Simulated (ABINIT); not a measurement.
# BaTe (Fm-3m): G0W0 in ABINIT against the wavefunction cutoff in GW, part 2 of 2

Aim: move the wavefunction cutoff in GW of a G0W0 run on BaTe (Fm-3m) over a wide range.

ABINIT 10.8.3; PBE and many-body steps on it, plane waves. Known limits of the many-body steps: not at the basis limit; exchange with frozen shells missing; no spin-orbit coupling; coarse k mesh.

So far. Step 2 (Screening, 2×2×2 mesh, 48 bands, screening to 106.1 eV): Local fields lower ε∞ by 17 %. On a Γ-centred mesh this coarse the value itself is usually too large, while a short band sum pulls it down. Step 5 (17 Ha): The gap on the mesh goes from 1.54 eV to 2.64 eV, a correction of +1.10 eV.

The database entry behind the starting cell differs from later determinations by our own check (about 0.2 % short), so it need not match the best structure at ambient conditions.

## (6) Screening, 2×2×2 mesh, 48 bands, screening to 106.1 eV

This step: RPA screening on PBE, plane waves, norm-conserving pseudopotentials.

run.abi reads:

```
acell 3*1.0 Angstrom
rprim 
  -0.000000000000 3.493000000000 3.493000000000
  3.493000000000 -0.000000000000 3.493000000000
  3.493000000000 3.493000000000 -0.000000000000
ntypat 2
znucl 56 52
natom 2
typat 1 2
xred 
  0.000000000000 0.000000000000 0.000000000000
  0.500000000000 0.500000000000 0.500000000000
pp_dirpath "pseudos"
pseudos "Ba.upf, Te.upf"
ecut 34
ngkpt 2 2 2
nshiftk 1
shiftk 0 0 0
kptopt 1
chksymbreak 0
istwfk *1
occopt 1
irdwfk 1
optdriver 3
nband 48
ecuteps 3.9
inclvkb 2
awtr 1
symchi 1
ecutwfn 25.5
indata_prefix "in"
outdata_prefix "out"
tmpdata_prefix "tmp"
```

The run is started by

```bash
$ OMP_NUM_THREADS=1 mpirun -n 4 abinit run.abi > log
```

The log of the run:

```text
.Version 10.8.3 of ABINIT. v10.8.2 released Aug 2026.

 Symmetries : space group Fm -3 m (#225); Bravais cF (face-center cubic)
[... echo of the input left out ...]
== DATASET  1 ==================================================================
-   mpi_nproc: 4, omp_nthreads: 1 (-1 if OMP is not activated)

--- !DatasetInfo
iteration_state: {dtset: 1, }
dimensions: {natom: 2, nkpt: 3, mband: 48, nsppol: 1, nspinor: 1, nspden: 1, mpw: 3582, }
cutoff_energies: {ecut:  25.5, pawecutdg:  -1.0, }
[...]
--------------------------------------------------------------------------------
[... chi0 elements left out ...]
 For q-point:  0.000010 0.000020 0.000030
  dielectric constant =  11.8491
  dielectric constant without local fields =  14.2696

  Average fulfillment of the sum rule on Im[epsilon] for q-point    1 :     46.18  [%]
[... wings left out ...]
  q-point number  2        q = ( 0.500000, 0.000000, 0.000000) [r.l.u.]
--------------------------------------------------------------------------------
[... chi0 elements left out ...]
  Average fulfillment of the sum rule on Im[epsilon] for q-point    2 :     56.76  [%]

 [... 1 further q-points ...]
```

Elapsed: 5.2 s, on 4 MPI ranks of Arm Neoverse N1, shared host; peak memory 0.22 GiB; 21 s of CPU time.

This step gave:

```yaml
eps_infinity_with_local_fields_on_this_mesh_along_the_program_s_q_direction: 11.85
the_same_without_local_fields: 14.27
plasma_frequency: 20.51 eV
plane_waves_in_the_screening_matrix: 181
```

## (7) 25.5 Ha

This step: G0W0 on PBE, plane waves, norm-conserving pseudopotentials.

run.abi: that of step 6 with these lines changed.

```diff
@@ -23,8 +23,17 @@
 irdwfk 1
-optdriver 3
+optdriver 4
 nband 48
+gwcalctyp 0
+ecutsigx 25.5
+symsigma 1
+nkptgw 2
+kptgw 
+  0.0000000000 0.0000000000 0.0000000000
+  0.5000000000 0.5000000000 0.0000000000
+bdgw 
+  11 17
+  12 15
 ecuteps 3.9
-inclvkb 2
-awtr 1
-symchi 1
+irdscr 1
+ppmodel 1
 ecutwfn 25.5
```

The log of the run:

```text
.Version 10.8.3 of ABINIT. v10.8.2 released Aug 2026.

 Symmetries : space group Fm -3 m (#225); Bravais cF (face-center cubic)
[... echo of the input left out ...]
== DATASET  1 ==================================================================
-   mpi_nproc: 4, omp_nthreads: 1 (-1 if OMP is not activated)

--- !DatasetInfo
iteration_state: {dtset: 1, }
dimensions: {natom: 2, nkpt: 3, mband: 48, nsppol: 1, nspinor: 1, nspden: 1, mpw: 3582, }
cutoff_energies: {ecut:  25.5, pawecutdg:  -1.0, }
[...]
Band     E0 <VxcDFT>   SigX SigC(E0)      Z dSigC/dE  Sig(E)    E-E0       E
[...]
14   5.177  -7.544  -3.641  -3.175   0.819  -0.221  -6.947   0.597   5.773
       15   8.114 -10.441  -5.552  -3.274   0.818  -0.222  -9.120   1.322   9.435

== END DATASET(S) ==============================================================
================================================================================

 -outvars: echo values of variables after computation  --------
           etotal      0.0000000000E+00
            nband          48
             nkpt           3
          spgroup         225
 [... the other variables as echoed above ...]

 Calculation completed.
```

The job ended after 5.7 s (4 MPI ranks; peak memory 0.22 GiB; 22 s of CPU time).

This step gave:

```yaml
g0w0_gap_on_the_points_computed: 2.604 eV
starting_gap_on_the_mesh: 1.541 eV
k_of_the_valence_top: 0, 0, 0
k_of_the_conduction_bottom: 0.5, 0.5, 0
least_direct_g0w0_gap_on_the_computed_points: 2.985 eV
```

Against the run before, the gap moves by −0.033 eV.

## (8) Screening, 2×2×2 mesh, 48 bands, screening to 106.1 eV

This step: RPA screening on PBE, plane waves, norm-conserving pseudopotentials.

run.abi: that of step 7 with these lines changed.

```diff
@@ -23,18 +23,8 @@
 irdwfk 1
-optdriver 4
+optdriver 3
 nband 48
-gwcalctyp 0
-ecutsigx 25.5
-symsigma 1
-nkptgw 2
-kptgw 
-  0.0000000000 0.0000000000 0.0000000000
-  0.5000000000 0.5000000000 0.0000000000
-bdgw 
-  11 17
-  12 15
 ecuteps 3.9
-irdscr 1
-ppmodel 1
-ecutwfn 25.5
+inclvkb 2
+awtr 1
+symchi 1
 indata_prefix "in"
```

The log of the run:

```text
.Version 10.8.3 of ABINIT. v10.8.2 released Aug 2026.

 Symmetries : space group Fm -3 m (#225); Bravais cF (face-center cubic)
[... echo of the input left out ...]
== DATASET  1 ==================================================================
-   mpi_nproc: 4, omp_nthreads: 1 (-1 if OMP is not activated)

--- !DatasetInfo
iteration_state: {dtset: 1, }
dimensions: {natom: 2, nkpt: 3, mband: 48, nsppol: 1, nspinor: 1, nspden: 1, mpw: 5577, }
cutoff_energies: {ecut:  34.0, pawecutdg:  -1.0, }
[...]
--------------------------------------------------------------------------------
[... chi0 elements left out ...]
 For q-point:  0.000010 0.000020 0.000030
  dielectric constant =  11.8444
  dielectric constant without local fields =  14.2632

  Average fulfillment of the sum rule on Im[epsilon] for q-point    1 :     46.19  [%]
[... wings left out ...]
  q-point number  2        q = ( 0.500000, 0.000000, 0.000000) [r.l.u.]
--------------------------------------------------------------------------------
[... chi0 elements left out ...]
  Average fulfillment of the sum rule on Im[epsilon] for q-point    2 :     56.76  [%]

 [... 1 further q-points ...]
```

The job ended after 6.6 s (4 MPI ranks; peak memory 0.6 GiB).

Numbers from this step:

| Property | Result |
| --- | --- |
| ε∞ with local fields, on this mesh, along the program's q direction | 11.84 |
| the same without local fields | 14.26 |
| plasma frequency | 20.51 eV |
| plane waves in the screening matrix | 181 |

## (9) 34 Ha

This step: G0W0 on PBE, plane waves, norm-conserving pseudopotentials.

run.abi: that of step 8 with these lines changed.

```diff
@@ -23,8 +23,17 @@
 irdwfk 1
-optdriver 3
+optdriver 4
 nband 48
+gwcalctyp 0
+ecutsigx 34
+symsigma 1
+nkptgw 2
+kptgw 
+  0.0000000000 0.0000000000 0.0000000000
+  0.5000000000 0.5000000000 0.0000000000
+bdgw 
+  11 17
+  12 15
 ecuteps 3.9
-inclvkb 2
-awtr 1
-symchi 1
+irdscr 1
+ppmodel 1
 indata_prefix "in"
```

The log of the run:

```text
.Version 10.8.3 of ABINIT. v10.8.2 released Aug 2026.

 Symmetries : space group Fm -3 m (#225); Bravais cF (face-center cubic)
[... echo of the input left out ...]
== DATASET  1 ==================================================================
-   mpi_nproc: 4, omp_nthreads: 1 (-1 if OMP is not activated)

--- !DatasetInfo
iteration_state: {dtset: 1, }
dimensions: {natom: 2, nkpt: 3, mband: 48, nsppol: 1, nspinor: 1, nspden: 1, mpw: 5577, }
cutoff_energies: {ecut:  34.0, pawecutdg:  -1.0, }
[...]
Band     E0 <VxcDFT>   SigX SigC(E0)      Z dSigC/dE  Sig(E)    E-E0       E
[...]
14   5.177  -7.544  -3.643  -3.175   0.819  -0.221  -6.949   0.594   5.771
       15   8.114 -10.441  -5.557  -3.274   0.818  -0.223  -9.124   1.318   9.431

== END DATASET(S) ==============================================================
================================================================================

 -outvars: echo values of variables after computation  --------
           etotal      0.0000000000E+00
            nband          48
             nkpt           3
          spgroup         225
 [... the other variables as echoed above ...]

 Calculation completed.
```

Run time: 6.5 s. Hardware: 4 MPI ranks; peak memory 0.68 GiB.

This step gave:

| Item | Value |
| --- | --- |
| G0W0 gap on the points computed | 2.602 eV |
| starting gap on the mesh | 1.541 eV |
| k of the valence top | 0, 0, 0 |
| k of the conduction bottom | 0.5, 0.5, 0 |
| least direct G0W0 gap on the computed points | 2.984 eV |

Against the run before, the gap moves by −0.002 eV.

## (10) Side by side

Times are wall times on 4 MPI ranks of Arm Neoverse N1, shared host, good to a factor of about two. A run's time includes the screening step that it read.

```csv
run,mesh,bands,screening cutoff (eV),DFT gap (eV),gap on the mesh (eV),direct (eV),ε∞ used,time
10.2 Ha,2×2×2,48,106.1,1.541,2.636,3.018,11.84,8.9 s
17 Ha,2×2×2,48,106.1,1.541,2.637,3.012,11.90,9.4 s
25.5 Ha,2×2×2,48,106.1,1.541,2.604,2.985,11.85,11 s
34 Ha,2×2×2,48,106.1,1.541,2.602,2.984,11.84,13 s
```

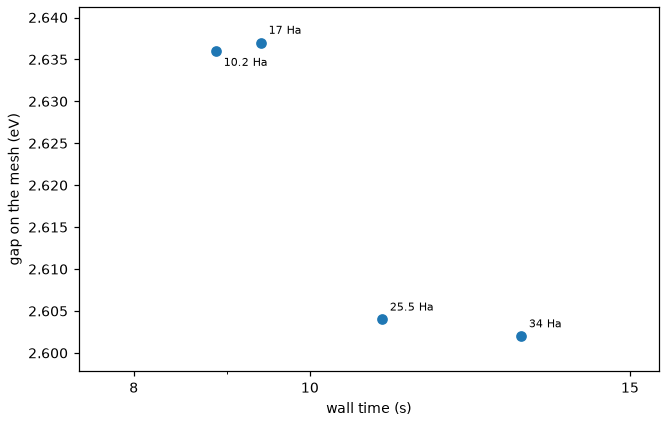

Result against wall time.

## (11) Outcome

```yaml
10p2_ha: 2.636 eV
17_ha: 2.637 eV
25p5_ha: 2.604 eV
34_ha: 2.602 eV
known_limits: not at the basis limit; exchange with frozen shells missing; no spin-orbit coupling; coarse k mesh
```

In words: The setting moved: wavefunction cutoff in GW. From 10.2 Ha to 34 Ha the gap moves by −0.03 eV. It holds to 0.03 eV from 25.5 Ha on. Bands and screening cutoff are coupled, so a series along one setting does not show full convergence. The exchange cutoff follows the wavefunction cutoff here. Bands and cutoff are finite, so the gap is not at the basis limit. The miss can reach some tenths of an eV and take either sign; the mesh is an error of its own. In the G0W0 runs levels were corrected at 2 k points alone, so a gap called «on the mesh» is the least over those, and an edge elsewhere would be missed. The 2×2×2 mesh is coarse for this cell, which bears on the long-range parts of exchange and screening. The norm-conserving file of at least one element keeps a d shell over frozen s and p shells of the same row. Exchange with those shells is missing from the self-energy, an error of 0.3 to 0.9 eV in cases checked, whose sign depends on which edge lies on those atoms. The many-body steps are scalar-relativistic: spin-orbit coupling is not in them.

[Paths, hosts, dates, memory and timing lines, banners, echoed tables and standing remarks are left out of the program output.]

[Logs are printed without paths, hosts, clocks, repeated set-up lines and the standing remarks that a program may print on its own settings, such as how far it seeks lower states.]

[Runs of the session that timed out or met a known fault of the program may be left out.]

[Hosts, paths, dates, database ids (printed as entryN), source tags and the programs' standing remarks are cut or masked in the printed files.]

[G0W0 gaps are taken among the corrected bands and points alone; a level outside them can change the order at an edge.]

[Where the unnamed code stands beside ABINIT at settings called matched, ABINIT's density can come from a denser mesh and the files from another edition; pairs whose starting gaps differed by over 0.03 eV were left out, so agreement reads better than it is.]
